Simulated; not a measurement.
## Elastic-constant calculation, with input and output: MgS (part 1 of 2)

MgS (2 atoms in the cell), computed with DFT, r2SCAN, all-electron LAPW, scalar-relativistic; elastic constants from stresses of strained cells, no spin polarisation.

The structure derives from an entry of the Crystallography Open Database. It belongs to a series of runs on one base structure; here: ions clamped. Figures and captions count atoms from 1; the log counts them from 0 in places.

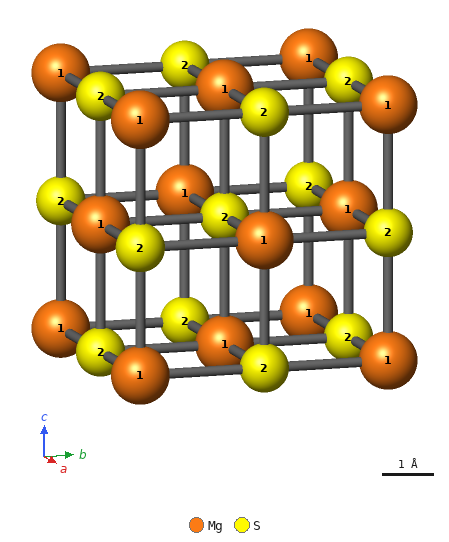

*The input geometry (ball-and-stick view of the cell 4 times as large as that of the calculation, set on its symmetry axes, seen slightly off an axis; atoms are numbered from 1 in the order of the input).*

Near neighbours in the crystal (not all of them lie inside the picture): Mg has 6 S at 2.60 Å; S has 6 Mg at 2.60 Å.

Results in brief:

```json
{"quantity": "outcome", "value": "converged"}
{"quantity": "space group (tolerance 0.01 Å)", "value": "Fm-3m (225)"}
{"quantity": "electrons in bands (core shells apart)", "value": "24"}
{"quantity": "free energy", "value": "−16324.0785 eV"}
{"quantity": "Fermi energy", "value": "6.469 eV"}
{"quantity": "gap on the k-point mesh", "value": "3.46 eV"}
{"quantity": "pressure", "value": "−0.04 GPa"}
{"quantity": "largest force (length of the vector)", "value": "under 0.001 eV/Å"}
{"quantity": "hardware", "value": "1 thread of Arm Neoverse V1, 24 GiB of memory available, shared host"}
{"quantity": "wall time", "value": "83 s"}
{"quantity": "peak memory", "value": "0.41 GiB"}
```

The input:
```yaml
crystal:
  lattice:
    - [0.0, 2.60165, 2.60165]
    - [2.60165, 0.0, 2.60165]
    - [2.60165, 2.60165, 0.0]
  atoms:
    - { symbol: Mg, position: [0.0, 0.0, 0.0] }
    - { symbol: S, position: [0.5, 0.5, 0.5] }
kpoints:
  mp_grid: { grid: [8, 8, 8] }
scf:
  occupations: { method: fixed }
hamiltonian:
  xc: r2scan
  pseudopotentials: { kind: all_electron, lapw: { basis_error: 0.0005 } }
elastic:
  mode: clamped_ion
  stencil: four_point
  amplitude: 0.005
```

Launch command:
```bash
dft run input.yaml --threads 1 --pin off --max-ram 2560MiB --backend cpu --events-out ev --progress --plain --runs-dir out
```

What the program printed:
```
LAPW: plane waves up to 7.480 Å⁻¹, error target 5.0e-4 eV per atom; small_component_spin mean_spin; Mg in spheres of 1.290 Å, 10 of its electrons in bands, Dirac shells []; S in spheres of 1.234 Å, 14 of its electrons in bands, Dirac shells [] (how accurate: hamiltonian.pseudopotentials.lapw.basis_error, Limitations)
Engine: dft, aarch64-unknown-linux-gnu
Pseudopotentials: kind: all_electron
Pseudopotential: Mg, LAPW, valence charge 10, lapw/all_electron/scalar/gaussian/Mg, Koelling and Harmon's equation, gaussian nucleus
Pseudopotential: S, LAPW, valence charge 14, lapw/all_electron/scalar/gaussian/S, Koelling and Harmon's equation, gaussian nucleus
Functional definition: r2SCAN
  parameter k0 = 0.174
  parameter k1 = 0.065
  parameter a1 = 4.9479
  exchange = r2scan_x(k0 = k0, k1 = k1, a1 = a1)
  correlation = r2scan_c
davidson cushion auto → on  (no smearing: the cushion is to keep the highest requested band from converging to the state above it; pin scf.eigensolver.cushion to override)
Crystal: 2 atoms, lattice volume = 35.219 Å³
Basis set: ecut = 213.1719006215161 eV, 259 PW (Γ), exchange–correlation at level 3
Bands: 16, of which v1, the nominal top of the filled ones, is band 12 counted from 1 (11 counted from 0)
Symmetry: 48 space group operations
Space group: Fm-3m (ITA 225), of the structure as read, at distance tolerance 3.3e-5 Å
k-points: 29 of 512
Non-local potential: Mg, projectors of the file, none
Non-local potential: S, projectors of the file, none
Initial density: superposition of atomic densities (chi_scale 0.1, normalization cell, long waves kept (reshape's long-wave potential 0.00 eV rms))
Initial wavefunctions: plane waves of lowest kinetic energy (no species holds an atomic orbital)
Functional: x = r2scan, c = r2scan; τ floored in thin density (d = 2e-4 eV/Å³)
iter 1 solved again at ethr=4.22e-3 eV; its pass at ethr=1.00e-1 eV (dr2=1.01e0 eV) is discarded
SCF iter   1: F=—  HF=-16324.155521 eV  |F-HF|=—  |Δ(HF+E_count)|=         —  Δρ=4.03e-2  dr2=1.01e0  dr2_τ=1.50e-1  ethr=4.22e-3  ⟨swp⟩=2.0  Hψ=3249  notcnv=0
preconditioner: auto → none  [insulator: Δε(μ)=4.106 eV  Ē_g=13.008 eV  n_scr=14 (ndim 8)  ℏωp=17.7 eV  f_vac=0.000  ε∞_Penn≈2.9]
iter 2 solved again at ethr=2.36e-4 eV; its pass at ethr=4.22e-3 eV (dr2=5.67e-2 eV) is discarded
SCF iter   2: F=—  HF=-16324.030439 eV  |F-HF|=—  |Δ(HF+E_count)|=   1.25e-1  Δρ=1.09e-2  dr2=5.64e-2  dr2_τ=1.46e-2  ethr=2.36e-4  ⟨swp⟩=2.0  Hψ=2460  notcnv=0
SCF iter   3: F=—  HF=-16324.072510 eV  |F-HF|=—  |Δ(HF+E_count)|=         —  Δρ=4.44e-3  dr2=8.88e-3  dr2_τ=4.26e-4  ethr=2.35e-4  ⟨swp⟩=3.0  Hψ=1431  notcnv=0  defer=1
the basis was enlarged: its passes take 1.6 MiB over the memory plan, 1 of 1 planned eigensolver slots
SCF iter   4: F=—  HF=-16324.078501 eV  |F-HF|=—  |Δ(HF+E_count)|=   5.99e-3  Δρ=2.17e-4  dr2=1.26e-5  dr2_τ=2.79e-6  ethr=3.70e-5  ⟨swp⟩=3.1  Hψ=1508  notcnv=0
SCF iter   5: F=—  HF=-16324.078508 eV  |F-HF|=—  |Δ(HF+E_count)|=   7.63e-6  Δρ=5.10e-5  dr2=9.45e-7  dr2_τ=1.18e-6  ethr=5.27e-8  ⟨swp⟩=3.8  Hψ=1650  notcnv=0
SCF iter   6: F=—  HF=-16324.078509 eV  |F-HF|=—  |Δ(HF+E_count)|=   7.37e-7  Δρ=1.38e-5  dr2=7.17e-8  dr2_τ=5.81e-9  ethr=3.94e-9  ⟨swp⟩=3.0  Hψ=1538  notcnv=0
SCF iter   7: F=—  HF=-16324.078509 eV  |F-HF|=—  |Δ(HF+E_count)|=   1.00e-7  Δρ=1.37e-6  dr2=1.06e-9  dr2_τ=1.61e-10  ethr=2.99e-10  ⟨swp⟩=3.0  Hψ=1575  notcnv=0
SCF iter   8: F=—  HF=-16324.078509 eV  |F-HF|=—  |Δ(HF+E_count)|=   1.75e-9  Δρ=2.02e-7  dr2=1.74e-11  dr2_τ=1.03e-12  ethr=4.42e-12  ⟨swp⟩=3.0  Hψ=1507  notcnv=0
SCF iter   9: F=-16324.078509 eV  HF=-16324.078509 eV  |F-HF|=5.46e-12  |Δ(HF+E_count)|=  4.18e-10  Δρ=1.56e-8  dr2=8.70e-14  dr2_τ=1.28e-14  ethr=2.15e-12 (applied; sched 1.00e-12)  ⟨swp⟩=2.0  Hψ=1392  notcnv=0
SCF 1 converged in 9 iterations: F = -16324.078509 eV  dr2 = 8.70e-14
Initial density: handed on by an earlier stage of this run
Initial wavefunctions: those handed on with the density
iter 1 solved again at ethr=1.00e-12 eV; its pass at ethr=1.00e-1 eV (dr2=1.87e-13 eV) is discarded
SCF iter   1: F=—  HF=-16324.078509 eV  |F-HF|=—  |Δ(HF+E_count)|=         —  Δρ=1.06e-7  dr2=6.44e-13  dr2_τ=2.33e-13  ethr=2.33e-12 (applied; sched 1.00e-12)  ⟨swp⟩=3.8  Hψ=2367  notcnv=0
preconditioner: auto → none  [insulator: Δε(μ)=3.464 eV  Ē_g=12.608 eV  n_scr=14 (ndim 8)  ℏωp=17.7 eV  f_vac=0.000  ε∞_Penn≈3.0]
SCF iter   2: F=—  HF=-16324.078509 eV  |F-HF|=—  |Δ(HF+E_count)|=   5.67e-7  Δρ=4.98e-8  dr2=1.52e-13  dr2_τ=5.15e-14  ethr=2.82e-12 (applied; sched 1.00e-12)  ⟨swp⟩=3.7  Hψ=1767  notcnv=0
SCF iter   3: F=-16324.078509 eV  HF=-16324.078509 eV  |F-HF|=1.24e-10  |Δ(HF+E_count)|=  4.73e-11  Δρ=3.37e-8  dr2=7.19e-14  dr2_τ=1.66e-14  ethr=2.15e-12 (applied; sched 1.00e-12)  ⟨swp⟩=2.0  Hψ=1392  notcnv=0
SCF 2 converged in 3 iterations: F = -16324.078509 eV  dr2 = 7.19e-14
Crystal: 2 atoms, lattice volume = 34.867 Å³
Basis set: ecut = 214.60499575316973 eV, 259 PW (Γ), exchange–correlation at level 3
Symmetry: 16 space group operations
k-points: 59 of 512
Initial wavefunctions: plane waves of lowest kinetic energy (no species holds an atomic orbital; no wavefunctions were taken with the density)
iter 1 solved again at ethr=1.10e-6 eV; its pass at ethr=1.00e-1 eV (dr2=2.63e-4 eV) is discarded
SCF iter   1: F=—  HF=-16324.076901 eV  |F-HF|=—  |Δ(HF+E_count)|=         —  Δρ=7.61e-4  dr2=2.65e-4  dr2_τ=1.46e-5  ethr=1.10e-6  ⟨swp⟩=4.5  Hψ=8006  notcnv=0
preconditioner: auto → none  [insulator: Δε(μ)=3.423 eV  Ē_g=12.665 eV  n_scr=14 (ndim 8)  ℏωp=17.8 eV  f_vac=0.000  ε∞_Penn≈3.0]
SCF iter   2: F=—  HF=-16324.076858 eV  |F-HF|=—  |Δ(HF+E_count)|=   4.28e-5  Δρ=3.21e-4  dr2=4.42e-5  dr2_τ=3.84e-6  ethr=1.10e-6  ⟨swp⟩=2.0  Hψ=2832  notcnv=0
iter 3 solved again at ethr=2.58e-9 eV; its pass at ethr=1.84e-7 eV (dr2=6.18e-7 eV) is discarded
SCF iter   3: F=—  HF=-16324.076865 eV  |F-HF|=—  |Δ(HF+E_count)|=   6.84e-6  Δρ=4.66e-5  dr2=6.14e-7  dr2_τ=4.35e-7  ethr=2.58e-9  ⟨swp⟩=2.6  Hψ=5212  notcnv=0
SCF iter   4: F=—  HF=-16324.076865 eV  |F-HF|=—  |Δ(HF+E_count)|=   6.68e-7  Δρ=1.70e-5  dr2=5.69e-8  dr2_τ=4.00e-9  ethr=2.56e-9  ⟨swp⟩=3.0  Hψ=3162  notcnv=0
SCF iter   5: F=—  HF=-16324.076865 eV  |F-HF|=—  |Δ(HF+E_count)|=   1.33e-7  Δρ=2.10e-6  dr2=8.51e-10  dr2_τ=9.34e-10  ethr=2.37e-10  ⟨swp⟩=3.1  Hψ=3262  notcnv=0
SCF iter   6: F=—  HF=-16324.076865 eV  |F-HF|=—  |Δ(HF+E_count)|=   2.62e-9  Δρ=3.17e-7  dr2=2.71e-11  dr2_τ=2.88e-12  ethr=3.54e-12  ⟨swp⟩=3.4  Hψ=3330  notcnv=0
SCF iter   7: F=—  HF=-16324.076865 eV  |F-HF|=—  |Δ(HF+E_count)|=  1.55e-10  Δρ=2.81e-8  dr2=1.71e-13  dr2_τ=8.78e-14  ethr=2.24e-12 (applied; sched 1.00e-12)  ⟨swp⟩=2.6  Hψ=2875  notcnv=0
SCF iter   8: F=-16324.076865 eV  HF=-16324.076865 eV  |F-HF|=1.27e-11  |Δ(HF+E_count)|=  2.55e-11  Δρ=4.56e-9  dr2=5.13e-15  dr2_τ=5.32e-15  ethr=2.15e-12 (applied; sched 1.00e-12)  ⟨swp⟩=2.0  Hψ=2832  notcnv=0
SCF 3 converged in 8 iterations: F = -16324.076865 eV  dr2 = 5.13e-15
Crystal: 2 atoms, lattice volume = 35.571 Å³
Basis set: ecut = 211.76249318671964 eV, 259 PW (Γ), exchange–correlation at level 3
iter 1 solved again at ethr=1.06e-6 eV; its pass at ethr=1.00e-1 eV (dr2=2.54e-4 eV) is discarded
SCF iter   1: F=—  HF=-16324.076857 eV  |F-HF|=—  |Δ(HF+E_count)|=         —  Δρ=7.26e-4  dr2=2.52e-4  dr2_τ=1.20e-5  ethr=1.06e-6  ⟨swp⟩=4.6  Hψ=8005  notcnv=0
preconditioner: auto → none  [insulator: Δε(μ)=3.394 eV  Ē_g=12.552 eV  n_scr=14 (ndim 8)  ℏωp=17.6 eV  f_vac=0.000  ε∞_Penn≈3.0]
SCF iter   2: F=—  HF=-16324.076817 eV  |F-HF|=—  |Δ(HF+E_count)|=   3.93e-5  Δρ=3.06e-4  dr2=4.15e-5  dr2_τ=3.75e-6  ethr=1.05e-6  ⟨swp⟩=2.0  Hψ=2833  notcnv=0
iter 3 solved again at ethr=3.08e-9 eV; its pass at ethr=1.73e-7 eV (dr2=7.40e-7 eV) is discarded
SCF iter   3: F=—  HF=-16324.076825 eV  |F-HF|=—  |Δ(HF+E_count)|=   7.71e-6  Δρ=4.85e-5  dr2=7.35e-7  dr2_τ=4.56e-7  ethr=3.08e-9  ⟨swp⟩=2.4  Hψ=5206  notcnv=0
SCF iter   4: F=—  HF=-16324.076826 eV  |F-HF|=—  |Δ(HF+E_count)|=   6.88e-7  Δρ=1.71e-5  dr2=5.98e-8  dr2_τ=2.87e-9  ethr=3.06e-9  ⟨swp⟩=3.0  Hψ=3160  notcnv=0
SCF iter   5: F=—  HF=-16324.076826 eV  |F-HF|=—  |Δ(HF+E_count)|=   1.23e-7  Δρ=1.79e-6  dr2=6.41e-10  dr2_τ=8.85e-10  ethr=2.49e-10  ⟨swp⟩=3.1  Hψ=3264  notcnv=0
SCF iter   6: F=—  HF=-16324.076826 eV  |F-HF|=—  |Δ(HF+E_count)|=   1.54e-9  Δρ=2.88e-7  dr2=2.33e-11  dr2_τ=4.27e-12  ethr=2.67e-12  ⟨swp⟩=3.6  Hψ=3344  notcnv=0
SCF iter   7: F=—  HF=-16324.076826 eV  |F-HF|=—  |Δ(HF+E_count)|=   1.15e-9  Δρ=2.73e-8  dr2=1.68e-13  dr2_τ=9.59e-14  ethr=2.24e-12 (applied; sched 1.00e-12)  ⟨swp⟩=2.7  Hψ=2878  notcnv=0
SCF iter   8: F=-16324.076826 eV  HF=-16324.076826 eV  |F-HF|=5.46e-12  |Δ(HF+E_count)|=  7.64e-11  Δρ=4.83e-9  dr2=5.81e-15  dr2_τ=5.76e-15  ethr=2.15e-12 (applied; sched 1.00e-12)  ⟨swp⟩=2.0  Hψ=2832  notcnv=0
SCF 4 converged in 8 iterations: F = -16324.076826 eV  dr2 = 5.81e-15
Crystal: 2 atoms, lattice volume = 35.395 Å³
Basis set: ecut = 212.46427524155786 eV, 259 PW (Γ), exchange–correlation at level 3
iter 1 solved again at ethr=2.79e-7 eV; its pass at ethr=1.00e-1 eV (dr2=6.70e-5 eV) is discarded
SCF iter   1: F=—  HF=-16324.078066 eV  |F-HF|=—  |Δ(HF+E_count)|=         —  Δρ=3.67e-4  dr2=6.37e-5  dr2_τ=3.15e-6  ethr=2.79e-7  ⟨swp⟩=5.3  Hψ=8349  notcnv=0
preconditioner: auto → none  [insulator: Δε(μ)=3.428 eV  Ē_g=12.580 eV  n_scr=14 (ndim 8)  ℏωp=17.7 eV  f_vac=0.000  ε∞_Penn≈3.0]
SCF iter   2: F=—  HF=-16324.078057 eV  |F-HF|=—  |Δ(HF+E_count)|=   9.44e-6  Δρ=1.55e-4  dr2=1.05e-5  dr2_τ=9.33e-7  ethr=2.65e-7  ⟨swp⟩=2.0  Hψ=2833  notcnv=0
iter 3 solved again at ethr=7.34e-10 eV; its pass at ethr=4.39e-8 eV (dr2=1.76e-7 eV) is discarded
SCF iter   3: F=—  HF=-16324.078059 eV  |F-HF|=—  |Δ(HF+E_count)|=   1.72e-6  Δρ=2.40e-5  dr2=1.75e-7  dr2_τ=1.11e-7  ethr=7.34e-10  ⟨swp⟩=2.4  Hψ=5205  notcnv=0
SCF iter   4: F=—  HF=-16324.078059 eV  |F-HF|=—  |Δ(HF+E_count)|=   1.48e-7  Δρ=8.54e-6  dr2=1.48e-8  dr2_τ=8.09e-10  ethr=7.29e-10  ⟨swp⟩=3.0  Hψ=3160  notcnv=0
SCF iter   5: F=—  HF=-16324.078059 eV  |F-HF|=—  |Δ(HF+E_count)|=   1.83e-8  Δρ=9.23e-7  dr2=1.67e-10  dr2_τ=2.36e-10  ethr=6.15e-11  ⟨swp⟩=3.1  Hψ=3264  notcnv=0
SCF iter   6: F=—  HF=-16324.078059 eV  |F-HF|=—  |Δ(HF+E_count)|=   1.66e-9  Δρ=1.48e-7  dr2=6.07e-12  dr2_τ=8.94e-13  ethr=2.46e-12 (applied; sched 1.00e-12)  ⟨swp⟩=3.1  Hψ=3160  notcnv=0
SCF iter   7: F=-16324.078059 eV  HF=-16324.078059 eV  |F-HF|=1.27e-11  |Δ(HF+E_count)|=  7.69e-10  Δρ=1.42e-8  dr2=4.77e-14  dr2_τ=2.93e-14  ethr=2.15e-12 (applied; sched 1.00e-12)  ⟨swp⟩=2.0  Hψ=2832  notcnv=0
SCF 5 converged in 7 iterations: F = -16324.078059 eV  dr2 = 4.77e-14
Crystal: 2 atoms, lattice volume = 35.043 Å³
Basis set: ecut = 213.8854475637828 eV, 259 PW (Γ), exchange–correlation at level 3
iter 1 solved again at ethr=2.77e-7 eV; its pass at ethr=1.00e-1 eV (dr2=6.66e-5 eV) is discarded
SCF iter   1: F=—  HF=-16324.078137 eV  |F-HF|=—  |Δ(HF+E_count)|=         —  Δρ=3.76e-4  dr2=6.53e-5  dr2_τ=3.45e-6  ethr=2.77e-7  ⟨swp⟩=5.2  Hψ=8356  notcnv=0
preconditioner: auto → none  [insulator: Δε(μ)=3.443 eV  Ē_g=12.636 eV  n_scr=14 (ndim 8)  ℏωp=17.7 eV  f_vac=0.000  ε∞_Penn≈3.0]
SCF iter   2: F=—  HF=-16324.078127 eV  |F-HF|=—  |Δ(HF+E_count)|=   9.79e-6  Δρ=1.59e-4  dr2=1.09e-5  dr2_τ=9.61e-7  ethr=2.72e-7  ⟨swp⟩=2.0  Hψ=2832  notcnv=0
iter 3 solved again at ethr=6.83e-10 eV; its pass at ethr=4.53e-8 eV (dr2=1.64e-7 eV) is discarded
SCF iter   3: F=—  HF=-16324.078128 eV  |F-HF|=—  |Δ(HF+E_count)|=   1.56e-6  Δρ=2.36e-5  dr2=1.63e-7  dr2_τ=1.13e-7  ethr=6.83e-10  ⟨swp⟩=2.5  Hψ=5210  notcnv=0
SCF iter   4: F=—  HF=-16324.078129 eV  |F-HF|=—  |Δ(HF+E_count)|=   1.50e-7  Δρ=8.57e-6  dr2=1.45e-8  dr2_τ=8.80e-10  ethr=6.78e-10  ⟨swp⟩=3.0  Hψ=3158  notcnv=0
SCF iter   5: F=—  HF=-16324.078129 eV  |F-HF|=—  |Δ(HF+E_count)|=   1.88e-8  Δρ=1.01e-6  dr2=1.98e-10  dr2_τ=2.19e-10  ethr=6.05e-11  ⟨swp⟩=3.1  Hψ=3264  notcnv=0
SCF iter   6: F=—  HF=-16324.078129 eV  |F-HF|=—  |Δ(HF+E_count)|=   3.63e-9  Δρ=1.51e-7  dr2=6.31e-12  dr2_τ=9.13e-13  ethr=2.46e-12 (applied; sched 1.00e-12)  ⟨swp⟩=3.0  Hψ=3181  notcnv=0
SCF iter   7: F=-16324.078129 eV  HF=-16324.078129 eV  |F-HF|=1.27e-11  |Δ(HF+E_count)|=  6.24e-10  Δρ=1.40e-8  dr2=4.22e-14  dr2_τ=2.31e-14  ethr=2.15e-12 (applied; sched 1.00e-12)  ⟨swp⟩=2.0  Hψ=2832  notcnv=0
SCF 6 converged in 7 iterations: F = -16324.078129 eV  dr2 = 4.22e-14
```
